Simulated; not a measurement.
# HoO: one candidate of a structure search, part 2 of 3

Where does this trial cell of HoO go when cell and atoms are let free?

DFT PBE, scalar-relativistic, plane waves, PAW; 4f electrons in the core of a trivalent norm-conserving potential.

## Step 3: Coarse relaxation

input.yaml

```yaml
crystal:
  lattice:
    - [3.14743192, 0.0, 0.0]
    - [-1.57371596, 2.725756, 0.0]
    - [0.0, 0.0, 5.24991238]
  atoms:
    - { symbol: Ho, position: [0.66666667, 0.33333333, 0.0] }
    - { symbol: O, position: [0.0, 0.0, 0.5] }
basis:
  ecutwfc: 690
kpoints:
  mp_grid: { grid: [6, 6, 4] }
hamiltonian:
  xc: pbe
  pseudopotentials:
    kind: paw
    paw: { Ho: "pseudopotentials/pbe/nc/lanthanide_3plus/Ho.nc.paw" }
scf:
  occupations: { method: gaussian, width: 0.1 }
  lower_state_search: "off"
output:
  forces: true
  stress: true
  eigenvalues: true
relax:
  adjacent_minimum: "off"
  f_tol: 0.04
  max_steps: 70
  cell: { stress_tol: 0.4 }
```

Launch:

```sh
dft run input.yaml --threads 1 --pin off --max-ram 2560MiB --backend cpu --events-out ev --progress --plain --runs-dir out
```

The log of the run:

```text
Warning: RAYON_NUM_THREADS=1 ignored (pool sized by the plan → 1); use --threads N
Ho: read from a norm-conserving record beside PAW files; such a site has no one-centre terms, and under a hybrid no exact exchange with its core (scaled_semilocal), whatever hamiltonian.pseudopotentials.frozen_core_exchange says
Engine: dft, x86_64-unknown-linux-gnu
Pseudopotentials: kind: paw
Pseudopotential: Ho, nc, valence charge 11, recommended cutoff 680.284656 eV (normal), <dir>
Pseudopotential: O, paw, valence charge 6, recommended cutoff 420 eV (normal), O.paw
Functional definition: PBE
  parameter kappa = 0.804
  parameter beta = 0.06672455060314922
  exchange = pbe_x(kappa = kappa, mu = beta*pi^2/3)
  correlation = pbe_c(beta = beta)
Crystal: 2 atoms, lattice volume = 45.040 Å³
Basis set: ecut = 690 eV, 1859 PW (Γ), exchange–correlation on 54×54×90 points (8 copies of the dense FFT grid, shifted against one another)
Bands: 13, of which v1, the nominal top of the filled ones, is band 9 counted from 1 (8 counted from 0)
Symmetry: 12 space group operations
Space group: P-6m2 (ITA 187), of the structure as read, at distance tolerance 3.6e-5 Å
k-points: 21 of 144 (time reversal used)
Non-local potential: Ho, projectors of the file, l = 0: 2, l = 1: 2, l = 2: 2, l = 3: 1
Non-local potential: O, projectors of the file, l = 0: 2, l = 1: 2, l = 2: 1
PAW form: soft (Blöchl's): semilocal exchange-correlation on the pseudo side does not see the compensation charge
PAW one-centre angular grid: O, 110 points (default); XC on 64 Gauss nodes
Initial density: superposition of atomic densities (chi_scale 0.1, normalization cell, long waves kept (reshape's long-wave potential 0.14 eV rms))
Initial wavefunctions: pseudopotential atomic-orbital guess
Functional: x = pbe(κ = 0.804, μ = 0.2195149727645171), c = pbe(β = 0.06672455060314922)
SCF iter   1: F=—  HF=-1778.672127 eV  |F-HF|=—  |Δ(HF+E_count)|=         —  Δρ=3.97e-1  dr2=1.69e2  ethr=3.10e-3  ⟨swp⟩=6.0  Hψ=1643  notcnv=0
preconditioner: auto → none  [metal: Δε(μ)=0.021 eV  Ē_g=6.642 eV  σ=0.100 eV  W_gap=0.12  n_scr=8 (ndim 8)  ℏωp=16.6 eV  f_vac=0.000  D(μ)=3.81/eV (n_scr^D=36)  sad-step TF]
SCF iter   2: F=—  HF=-1766.341395 eV  |F-HF|=—  |Δ(HF+E_count)|=    1.23e1  Δρ=1.01e-1  dr2=8.38e0  ethr=3.10e-3  ⟨swp⟩=3.4  Hψ=782  notcnv=0  defer=3
SCF iter   3: F=—  HF=-1765.894063 eV  |F-HF|=—  |Δ(HF+E_count)|=   4.47e-1  Δρ=2.31e-2  dr2=6.76e-1  ethr=3.10e-3  ⟨swp⟩=3.0  Hψ=620  notcnv=0  defer=2
SCF iter   4: F=—  HF=-1765.889137 eV  |F-HF|=—  |Δ(HF+E_count)|=   4.93e-3  Δρ=3.24e-2  dr2=6.27e-1  ethr=3.10e-3  ⟨swp⟩=1.4  Hψ=324  notcnv=0  defer=2
SCF iter   5: F=—  HF=-1765.897850 eV  |F-HF|=—  |Δ(HF+E_count)|=   8.71e-3  Δρ=2.71e-2  dr2=5.45e-1  ethr=3.10e-3  ⟨swp⟩=1.8  Hψ=412  notcnv=0  defer=2
SCF iter   6: F=—  HF=-1765.885641 eV  |F-HF|=—  |Δ(HF+E_count)|=   1.22e-2  Δρ=2.23e-2  dr2=3.51e-1  ethr=3.10e-3  ⟨swp⟩=1.5  Hψ=342  notcnv=0  defer=2
SCF iter   7: F=—  HF=-1765.868169 eV  |F-HF|=—  |Δ(HF+E_count)|=   1.75e-2  Δρ=5.09e-3  dr2=1.62e-2  ethr=2.07e-3  ⟨swp⟩=1.4  Hψ=283  notcnv=0  defer=2
SCF iter   8: F=—  HF=-1765.866642 eV  |F-HF|=—  |Δ(HF+E_count)|=   1.53e-3  Δρ=1.26e-3  dr2=8.09e-4  ethr=9.53e-5  ⟨swp⟩=1.9  Hψ=310  notcnv=0  defer=3
SCF iter   9: F=—  HF=-1765.866593 eV  |F-HF|=—  |Δ(HF+E_count)|=   4.87e-5  Δρ=5.18e-4  dr2=1.55e-4  ethr=4.76e-6  ⟨swp⟩=1.6  Hψ=297  notcnv=0  defer=3
SCF iter  10: F=—  HF=-1765.866589 eV  |F-HF|=—  |Δ(HF+E_count)|=   4.59e-6  Δρ=7.02e-5  dr2=3.46e-6  ethr=9.12e-7  ⟨swp⟩=1.3  Hψ=281  notcnv=0  defer=3
SCF iter  11: F=—  HF=-1765.866551 eV  |F-HF|=—  |Δ(HF+E_count)|=   3.74e-5  Δρ=7.05e-6  dr2=2.05e-8  ethr=5.88e-10  ⟨swp⟩=6.5  Hψ=1569  notcnv=0
SCF iter  12: F=-1765.866551 eV  HF=-1765.866551 eV  |F-HF|=3.46e-8  |Δ(HF+E_count)|=   3.40e-9  Δρ=5.66e-6  dr2=3.64e-8  ethr=1.20e-10  ⟨swp⟩=3.5  Hψ=1094  notcnv=0
SCF 1 converged in 12 iterations: F = -1765.866551 eV  dr2 = 3.64e-8
relax step   1: F+E_penalty+E_count = -1765.86655118 eV  Δ(F+E_penalty+E_count) = +0.000e0 eV  max|allowed force component| = 1.850e-17 eV/Å  Δτ_max = 0.0000 Å  P = -10.186 GPa  Ω = 45.040 Å³  (12 SCF iters, dr2 threshold 1.00e-7 eV, accepted)
Crystal: 2 atoms, lattice volume = 43.510 Å³
Basis set: ecut = 690 eV, 1797 PW (Γ), exchange–correlation on 54×54×90 points (8 copies of the dense FFT grid, shifted against one another)
Initial density: handed on by an earlier stage of this run
Initial wavefunctions: those handed on with the density
SCF iter   1: F=—  HF=-1766.632949 eV  |F-HF|=—  |Δ(HF+E_count)|=         —  Δρ=4.94e-2  dr2=2.08e0  ethr=3.10e-3  ⟨swp⟩=6.5  Hψ=1715  notcnv=0
preconditioner: auto → none  [metal: Δε(μ)=0.083 eV  Ē_g=7.846 eV  σ=0.100 eV  W_gap=0.43  n_scr=8 (ndim 8)  ℏωp=16.9 eV  f_vac=0.000  D(μ)=2.64/eV (n_scr^D=22)]
SCF iter   2: F=—  HF=-1766.797134 eV  |F-HF|=—  |Δ(HF+E_count)|=   1.64e-1  Δρ=5.27e-2  dr2=3.04e0  ethr=3.10e-3  ⟨swp⟩=2.7  Hψ=542  notcnv=0  defer=3
SCF iter   3: F=—  HF=-1766.590513 eV  |F-HF|=—  |Δ(HF+E_count)|=   2.07e-1  Δρ=2.50e-2  dr2=7.07e-1  ethr=3.10e-3  ⟨swp⟩=1.2  Hψ=291  notcnv=0  defer=3
SCF iter   4: F=—  HF=-1766.553265 eV  |F-HF|=—  |Δ(HF+E_count)|=   3.72e-2  Δρ=1.57e-2  dr2=2.17e-1  ethr=3.10e-3  ⟨swp⟩=1.2  Hψ=357  notcnv=0  defer=3
SCF iter   5: F=—  HF=-1766.546472 eV  |F-HF|=—  |Δ(HF+E_count)|=   6.79e-3  Δρ=7.27e-3  dr2=4.64e-2  ethr=1.27e-3  ⟨swp⟩=1.4  Hψ=362  notcnv=0
SCF iter   6: F=—  HF=-1766.544460 eV  |F-HF|=—  |Δ(HF+E_count)|=   2.01e-3  Δρ=2.58e-3  dr2=5.88e-3  ethr=2.73e-4  ⟨swp⟩=1.5  Hψ=283  notcnv=0  defer=1
SCF iter   7: F=—  HF=-1766.544151 eV  |F-HF|=—  |Δ(HF+E_count)|=   3.09e-4  Δρ=7.23e-4  dr2=4.60e-4  ethr=3.46e-5  ⟨swp⟩=1.8  Hψ=288  notcnv=0  defer=1
SCF iter   8: F=—  HF=-1766.544127 eV  |F-HF|=—  |Δ(HF+E_count)|=   2.39e-5  Δρ=7.64e-5  dr2=5.08e-6  ethr=2.71e-6  ⟨swp⟩=1.4  Hψ=280  notcnv=0  defer=1
SCF iter   9: F=—  HF=-1766.544128 eV  |F-HF|=—  |Δ(HF+E_count)|=   3.82e-7  Δρ=8.63e-6  dr2=4.35e-8  ethr=1.18e-9  ⟨swp⟩=5.9  Hψ=1443  notcnv=0
SCF iter  10: F=-1766.544128 eV  HF=-1766.544128 eV  |F-HF|=1.44e-9  |Δ(HF+E_count)|=   1.83e-9  Δρ=1.25e-6  dr2=1.60e-9  ethr=2.56e-10  ⟨swp⟩=3.1  Hψ=922  notcnv=0
SCF 2 converged in 10 iterations: F = -1766.544128 eV  dr2 = 1.60e-9
relax step   2: F+E_penalty+E_count = -1766.54412779 eV  Δ(F+E_penalty+E_count) = -6.776e-1 eV  max|allowed force component| = 4.742e-17 eV/Å  Δτ_max = 0.0000 Å  P = -12.335 GPa  Ω = 43.510 Å³  energy of the carried Pulay correction = +3.904e-5 eV  (10 SCF iters, dr2 threshold 2.00e-7 eV, accepted)
Crystal: 2 atoms, lattice volume = 41.762 Å³
Basis set: ecut = 690 eV, 1725 PW (Γ), exchange–correlation on 54×54×90 points (8 copies of the dense FFT grid, shifted against one another)
SCF iter   1: F=—  HF=-1767.395177 eV  |F-HF|=—  |Δ(HF+E_count)|=         —  Δρ=4.01e-2  dr2=1.25e0  ethr=3.10e-3  ⟨swp⟩=6.3  Hψ=1807  notcnv=0
preconditioner: auto → none  [insulator: Δε(μ)=0.196 eV  Ē_g=8.144 eV  σ=0.100 eV  W_gap=0.83  n_scr=8 (ndim 8)  ℏωp=17.2 eV  f_vac=0.000  D(μ)=1.11/eV (n_scr^D=2)  ε∞_Penn≈5.5]
SCF iter   2: F=—  HF=-1767.563425 eV  |F-HF|=—  |Δ(HF+E_count)|=   1.68e-1  Δρ=7.37e-2  dr2=4.69e0  ethr=3.10e-3  ⟨swp⟩=2.5  Hψ=534  notcnv=0  defer=3  recentre
SCF iter   3: F=—  HF=-1767.296006 eV  |F-HF|=—  |Δ(HF+E_count)|=   2.67e-1  Δρ=1.27e-2  dr2=1.09e-1  ethr=3.10e-3  ⟨swp⟩=2.0  Hψ=442  notcnv=0  defer=3
SCF iter   4: F=—  HF=-1767.301565 eV  |F-HF|=—  |Δ(HF+E_count)|=   5.56e-3  Δρ=1.58e-2  dr2=2.13e-1  ethr=6.41e-4  ⟨swp⟩=1.2  Hψ=373  notcnv=0  defer=3
SCF iter   5: F=—  HF=-1767.292867 eV  |F-HF|=—  |Δ(HF+E_count)|=   8.70e-3  Δρ=5.62e-3  dr2=2.49e-2  ethr=6.41e-4  ⟨swp⟩=1.1  Hψ=272  notcnv=0  defer=3
SCF iter   6: F=—  HF=-1767.291963 eV  |F-HF|=—  |Δ(HF+E_count)|=   9.03e-4  Δρ=2.11e-3  dr2=3.46e-3  ethr=1.46e-4  ⟨swp⟩=1.3  Hψ=318  notcnv=0  defer=2
SCF iter   7: F=—  HF=-1767.291842 eV  |F-HF|=—  |Δ(HF+E_count)|=   1.22e-4  Δρ=9.17e-4  dr2=6.62e-4  ethr=2.04e-5  ⟨swp⟩=1.4  Hψ=281  notcnv=0  defer=2
SCF iter   8: F=—  HF=-1767.291813 eV  |F-HF|=—  |Δ(HF+E_count)|=   2.88e-5  Δρ=1.48e-4  dr2=1.67e-5  ethr=3.90e-6  ⟨swp⟩=1.5  Hψ=280  notcnv=0  defer=2
SCF iter   9: F=—  HF=-1767.291812 eV  |F-HF|=—  |Δ(HF+E_count)|=   1.54e-6  Δρ=2.74e-5  dr2=1.78e-7  ethr=1.18e-9  ⟨swp⟩=5.9  Hψ=1463  notcnv=0
SCF iter  10: F=-1767.291811 eV  HF=-1767.291812 eV  |F-HF|=1.00e-7  |Δ(HF+E_count)|=   1.61e-8  Δρ=1.23e-5  dr2=1.10e-7  ethr=1.05e-9  ⟨swp⟩=3.7  Hψ=962  notcnv=0
SCF 3 converged in 10 iterations: F = -1767.291811 eV  dr2 = 1.10e-7
relax step   3: F+E_penalty+E_count = -1767.29181144 eV  Δ(F+E_penalty+E_count) = -7.477e-1 eV  max|allowed force component| = 4.626e-18 eV/Å  Δτ_max = 0.0000 Å  P = -14.114 GPa  Ω = 41.762 Å³  energy of the carried Pulay correction = +8.838e-5 eV  (10 SCF iters, dr2 threshold 2.00e-7 eV, accepted)
[... from here on, the SCF cycles and remarks between the steps are left out ...]
relax step   4: F+E_penalty+E_count = -1768.14162457 eV  Δ(F+E_penalty+E_count) = -8.498e-1 eV  max|allowed force component| = 4.048e-17 eV/Å  Δτ_max = 0.0000 Å  P = -15.965 GPa  Ω = 39.910 Å³  energy of the carried Pulay correction = +1.447e-4 eV  (9 SCF iters, dr2 threshold 2.00e-7 eV, accepted)
relax step   5: F+E_penalty+E_count = -1769.05293021 eV  Δ(F+E_penalty+E_count) = -9.113e-1 eV  max|allowed force component| = 3.238e-17 eV/Å  Δτ_max = 0.0000 Å  P = -16.961 GPa  Ω = 38.000 Å³  energy of the carried Pulay correction = +2.067e-4 eV  (6 SCF iters, dr2 threshold 2.00e-7 eV, accepted)
relax step   6: F+E_penalty+E_count = -1769.87534034 eV  Δ(F+E_penalty+E_count) = -8.224e-1 eV  max|allowed force component| = 6.476e-17 eV/Å  Δτ_max = 0.0000 Å  P = -16.419 GPa  Ω = 35.791 Å³  energy of the carried Pulay correction = +2.855e-4 eV  (6 SCF iters, dr2 threshold 2.00e-7 eV, accepted)
relax step   7: F+E_penalty+E_count = -1770.56481216 eV  Δ(F+E_penalty+E_count) = -6.895e-1 eV  max|allowed force component| = 1.388e-17 eV/Å  Δτ_max = 0.0000 Å  P = -14.184 GPa  Ω = 33.433 Å³  energy of the carried Pulay correction = +3.766e-4 eV  (6 SCF iters, dr2 threshold 2.00e-7 eV, accepted)
relax step   8: F+E_penalty+E_count = -1771.02499590 eV  Δ(F+E_penalty+E_count) = -4.602e-1 eV  max|allowed force component| = 9.252e-18 eV/Å  Δτ_max = 0.0000 Å  P = -2.985 GPa  Ω = 28.845 Å³  energy of the carried Pulay correction = +5.870e-4 eV  (6 SCF iters, dr2 threshold 2.00e-7 eV, accepted)
relax step   9: F+E_penalty+E_count = -1771.30492318 eV  Δ(F+E_penalty+E_count) = -2.799e-1 eV  max|allowed force component| = 5.204e-18 eV/Å  Δτ_max = 0.0000 Å  P = +3.220 GPa  Ω = 27.494 Å³  energy of the carried Pulay correction = +6.441e-4 eV  (6 SCF iters, dr2 threshold 2.00e-7 eV, accepted)
relax step  10: F+E_penalty+E_count = -1771.35274762 eV  Δ(F+E_penalty+E_count) = -4.782e-2 eV  max|allowed force component| = 4.163e-17 eV/Å  Δτ_max = 0.0000 Å  P = -1.312 GPa  Ω = 28.556 Å³  energy of the carried Pulay correction = +5.828e-4 eV  (6 SCF iters, dr2 threshold 2.00e-7 eV, accepted)
relax step  11: F+E_penalty+E_count = -1771.35413761 eV  Δ(F+E_penalty+E_count) = -1.390e-3 eV  max|allowed force component| = 5.089e-17 eV/Å  Δτ_max = 0.0000 Å  P = +0.397 GPa  Ω = 28.193 Å³  energy of the carried Pulay correction = +6.004e-4 eV  (6 SCF iters, dr2 threshold 2.00e-7 eV, accepted)
relax step  12: F+E_penalty+E_count = -1771.35428277 eV  Δ(F+E_penalty+E_count) = -1.452e-4 eV  max|allowed force component| = 4.163e-17 eV/Å  Δτ_max = 0.0000 Å  P = -0.010 GPa  Ω = 28.277 Å³  energy of the carried Pulay correction = +5.963e-4 eV  (6 SCF iters, dr2 threshold 2.00e-7 eV, accepted)
Basis set: ecut = 690 eV, 1147 PW (Γ), exchange–correlation on 60×60×54 points (8 copies of the dense FFT grid, shifted against one another)
Initial wavefunctions: pseudopotential atomic-orbital guess (no wavefunctions were taken with the density)
iter 1 solved again at ethr=1.09e-7 eV; its pass at ethr=3.10e-3 eV (dr2=1.85e-5 eV) is discarded
SCF iter   1: F=—  HF=-1771.353901 eV  |F-HF|=—  |Δ(HF+E_count)|=         —  Δρ=1.90e-4  dr2=4.38e-7  ethr=1.09e-7  ⟨swp⟩=3.8  Hψ=2383  notcnv=0
preconditioner: auto → none  [metal: Δε(μ)=0.152 eV  Ē_g=18.700 eV  σ=0.100 eV  W_gap=0.50  n_scr=8 (ndim 8)  ℏωp=27.0 eV  f_vac=0.000  D(μ)=1.55/eV (n_scr^D=20)]
SCF iter   2: F=—  HF=-1771.353898 eV  |F-HF|=—  |Δ(HF+E_count)|=   2.38e-6  Δρ=9.46e-5  dr2=1.08e-7  ethr=2.58e-9  ⟨swp⟩=2.1  Hψ=392  notcnv=0
iter 3 did not close the SCF: its close was put off for the readings that it lacked (scf_convergence_deferred on its scf_iter line)
SCF iter   3: F=-1771.353903 eV  HF=-1771.353903 eV  |F-HF|=3.17e-10  |Δ(HF+E_count)|=   4.74e-6  Δρ=1.32e-6  dr2=1.26e-10  ethr=6.37e-10  ⟨swp⟩=2.0  Hψ=417  notcnv=0
iter 4 did not close the SCF: its close was put off for the readings that it lacked (scf_convergence_deferred on its scf_iter line)
SCF iter   4: F=-1771.353903 eV  HF=-1771.353903 eV  |F-HF|=2.50e-12  |Δ(HF+E_count)|=  2.99e-10  Δρ=2.45e-7  dr2=8.76e-12  ethr=1.00e-12  ⟨swp⟩=2.2  Hψ=458  notcnv=0
iter 5 did not close the SCF: its close was put off for the readings that it lacked (scf_convergence_deferred on its scf_iter line)
SCF iter   5: F=-1771.353903 eV  HF=-1771.353903 eV  |F-HF|=0.00e0  |Δ(HF+E_count)|=  1.82e-12  Δρ=4.48e-8  dr2=1.96e-13  ethr=1.00e-12  ⟨swp⟩=1.0  Hψ=273  notcnv=0
iter 6 did not close the SCF: its close was put off for the readings that it lacked (scf_convergence_deferred on its scf_iter line)
SCF iter   6: F=-1771.353903 eV  HF=-1771.353903 eV  |F-HF|=4.55e-13  |Δ(HF+E_count)|=  4.55e-13  Δρ=1.37e-8  dr2=3.64e-14  ethr=1.00e-12  ⟨swp⟩=1.0  Hψ=273  notcnv=0
SCF iter   7: F=-1771.353903 eV  HF=-1771.353903 eV  |F-HF|=2.27e-13  |Δ(HF+E_count)|=    0.00e0  Δρ=3.07e-9  dr2=2.06e-15  ethr=1.00e-12  ⟨swp⟩=1.8  Hψ=694  notcnv=0
SCF 13 converged in 7 iterations: F = -1771.353903 eV  dr2 = 2.06e-15
relax step  13: F+E_penalty+E_count = -1771.35390323 eV  Δ(F+E_penalty+E_count) = +3.795e-4 eV  max|allowed force component| = 3.932e-17 eV/Å  Δτ_max = 0.0000 Å  P = +0.001 GPa  Ω = 28.277 Å³  stress off target by 2.12e-2 GPa  SCF on the basis re-selected at this cell (its energy is not comparable with the rows above)  (7 SCF iters)
basis re-selected at this cell: Δ(F+E_penalty+E_count) = +3.795e-4 eV, ΔP = +0.011 GPa vs the last step (what re-selecting the basis moved, of the pressure what is left beyond the Pulay correction that the steps carried, after the strain that the cell walked since its last selection, with what the two solves' SCF thresholds leave and, on support functions, any second-order correction that the steps lacked; it is no measure of the basis error at this ecutwfc). The dense FFT grid was sized anew with the basis: this SCF ran on 30×30×27 points, the steps before it on 27×27×45, so part of this shift can come from that change (see relax.cell in the input reference). This SCF's stress stands 2.12e-2 GPa from its target on what of the cell is left free (relax.cell.stress_tol is 4.00e-1 GPa) and its largest allowed force component is 3.93e-17 eV/Å (relax.f_tol is 4.00e-2 eV/Å): within both
SCF converged after 7 iterations
Free energy (F): -1771.353903 eV
Harris-Foulkes:  -1771.353903 eV  (|F-HF|=2.27e-13)
Internal energy: -1771.346175 eV  (E = F + TS)
E sigma→0 (E₀):  -1771.350039 eV
Entropy (-TS):   -0.007728 eV (-3.864 meV/atom)
Fermi energy:    14.838950 eV
--- Per-component energies (eV) ---
  E_band       = -67.012756
  E_kinetic    = 475.279298
  E_local      = -716.406924  (includes V_loc(G=0)·N_el)
  E_nonlocal   = 62.250295
  E_hartree    = 224.434307
  E_xc         = -378.014269
  E_vxc        = -301.656202  (∫ρ·V_xc dr)
  E_paw        = -157.792047  (= ΣΔE_a)
  E_vpaw       = -35.348116  (= ΣTr[D̂ρ^β])
  E_aug_tail   = 0.000281  (compensation charges beyond the density's cutoff)
  E_ewald      = -1281.097116
  E_smearing   = -0.007728  (= −TS)
  E_closure    = -0.000000  (closes the sum)
  Σ components = -1771.353903   (vs F -1771.353903, Δ=0.00e0)
--- Forces (eV/Å), atoms counted from 1 ---
  atom   1  Ho     0.00000000     0.00000000     0.00000000
  atom   2  O     -0.00000000     0.00000000    -0.00000000
  max |Σ_I F_I| component: 1.06e-16 eV/Å
--- Stress (GPa, compression-positive) ---
        0.012011       0.000000       0.000000
       -0.000000       0.012011      -0.000000
        0.000000      -0.000000      -0.021172
  P = ⅓ Tr σ = 0.0010 GPa (0.010 kbar)
--- Band table (eV; the first three rows and the last of 21) ---
  k-point 0: bands = ["-34.7002", "-9.1280", "-9.1280", "-9.1167", "-5.3184", "9.7307", "9.7307", "10.4868", "12.7390", "14.6781", "18.4094", "18.4094", "21.1562"]
  k-point 1: bands = ["-34.6550", "-10.0697", "-9.0666", "-9.0666", "-4.4562", "8.4654", "9.8742", "9.8742", "14.8926", "16.9315", "17.2672", "17.2672", "20.2800"]
  k-point 2: bands = ["-34.6093", "-10.7949", "-9.0040", "-9.0040", "-3.7736", "7.1740", "9.9835", "9.9835", "16.5257", "16.8077", "16.8077", "18.9408", "18.9408"]
  k-point 20: bands = ["-34.5002", "-10.0303", "-9.8104", "-9.7258", "-4.8643", "7.6124", "8.8152", "10.2069", "16.1869", "18.6861", "19.6749", "21.0989", "21.5665"]
--- Relaxed structure (12 steps of the walk, 12 accepted, 1 SCFs on fresh bases) ---
  F+E_penalty+E_count = -1771.35390323 eV   max|allowed force component| = 3.932e-17 eV/Å   (the final SCF, on the basis selected at the relaxed cell)
  cell:  # Å, volume = 28.2766 Å³
    - [3.2471634100948625, -1.135813725762357e-34, 2.2041813401531496e-17]
    - [-1.6235817050474313, 2.8121260033814584, -1.1020906700765748e-17]
    - [3.676571629916532e-17, -5.683607484923449e-34, 3.0966235891455165]
  atoms:
    - { symbol: Ho, position: [0.6666666666666666, 0.3333333333333333, 0.0] }
    - { symbol: O, position: [-9.251858607474689e-18, -1.8503717008154225e-17, 0.5] }
```

Wall time 71 s (1 thread of Intel Xeon at 2.50GHz (Skylake/Cascade Lake), shared host); peak memory 0.34 GiB.

Step by step:

```csv
step,energy from step 1 (eV/cell),largest force component (eV/Å),pressure (GPa),volume (Å³)
1,0.0000,0.0000,-10.19,45.04
2,-0.6776,0.0000,-12.34,43.51
3,-1.4253,0.0000,-14.11,41.76
4,-2.2751,0.0000,-15.96,39.91
5,-3.1864,0.0000,-16.96,38.00
6,-4.0088,0.0000,-16.42,35.79
7,-4.6983,0.0000,-14.18,33.43
8,-5.1584,0.0000,-2.99,28.84
9,-5.4384,0.0000,3.22,27.49
10,-5.4862,0.0000,-1.31,28.56
11,-5.4876,0.0000,0.40,28.19
12,-5.4877,0.0000,-0.01,28.28
13,-5.4874,0.0000,0.00,28.28
```

Step 1 is the start. Step 13 repeats the geometry before it on a plane-wave basis chosen anew for that cell, so its energy need not be comparable with the rows above.

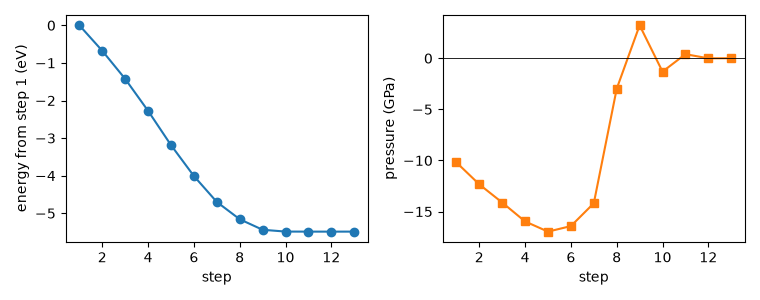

Energy and pressure along the relaxation.

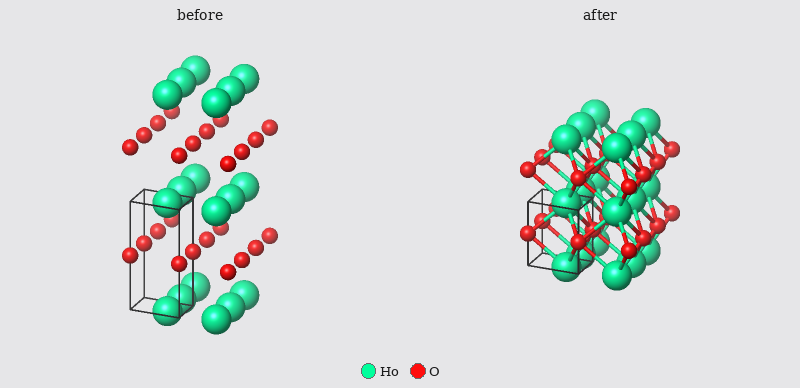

Before and after, at one scale.

|  | before | after | change |
| --- | --- | --- | --- |
| a (Å) | 3.147 | 3.247 | +3.2 % |
| b (Å) | 3.147 | 3.247 | +3.2 % |
| c (Å) | 5.250 | 3.097 | -41.0 % |
| volume (Å³/atom) | 22.52 | 14.14 | -37.2 % |
| shortest distance (Å) | 3.147 | 2.431 | -22.7 % |
| space group (0.01 Å) | P-6m2 | P-6m2 | same |

Forces and stress were held to the start's 12 operations: a distortion of lower symmetry was not tested.

## Step 4: Coarse relaxation, continued

The end of the coarse run is made exact in the group found at a tolerance of 0.06 Å and reduced to its primitive cell.

input.yaml: that of step 3 with these lines changed.

```diff
@@ -2,7 +2,7 @@
   lattice:
-    - [3.14743192, 0.0, 0.0]
-    - [-1.57371596, 2.725756, 0.0]
-    - [0.0, 0.0, 5.24991238]
+    - [3.2471634101, 0.0, 0.0]
+    - [-1.623581705, 2.8121260034, 0.0]
+    - [0.0, 0.0, 3.0966235891]
   atoms:
-    - { symbol: Ho, position: [0.66666667, 0.33333333, 0.0] }
+    - { symbol: Ho, position: [0.6666666667, 0.3333333333, 0.0] }
     - { symbol: O, position: [0.0, 0.0, 0.5] }
@@ -11,3 +11,3 @@
 kpoints:
-  mp_grid: { grid: [6, 6, 4] }
+  mp_grid: { grid: [6, 6, 6] }
 hamiltonian:
```

Launch:

```sh
dft run input.yaml --threads 1 --pin off --max-ram 2560MiB --backend cpu --events-out ev --progress --plain --runs-dir out
```

The log of the run, cut to the lines that bear on the results:

```text
[...]
relax step   4: F+E_penalty+E_count = -1771.35859652 eV  Δ(F+E_penalty+E_count) = +8.718e-6 eV  max|allowed force component| = 7.401e-17 eV/Å  Δτ_max = 0.0000 Å  P = +0.071 GPa  Ω = 28.172 Å³  stress off target by 8.48e-2 GPa  SCF on the basis re-selected at this cell (its energy is not [...]
SCF converged after 7 iterations
Free energy (F): -1771.358597 eV
[...]
E sigma→0 (E₀):  -1771.352144 eV
[...]
  cell:  # Å, volume = 28.1719 Å³
    - [3.250372589655644, -2.8896035498896774e-11, -3.405760475378724e-19]
    - [-1.625186294802797, 2.8149052344208485, 1.7028802376631482e-19]
    - [-3.247868029693946e-19, 7.830324890065785e-34, 3.079071072402066]
  atoms:
    - { symbol: Ho, position: [0.6666666666666666, 0.3333333333333333, -1.2037062152420224e-35] }
    - { symbol: O, position: [-2.7755575615628914e-17, 1.1414436016087014e-35, 0.5] }
```

Run time: 19 s. Hardware: 1 thread of Intel Xeon at 2.50GHz (Skylake/Cascade Lake), shared host; peak memory 0.32 GiB.

(Continued in part 3 of 3.)
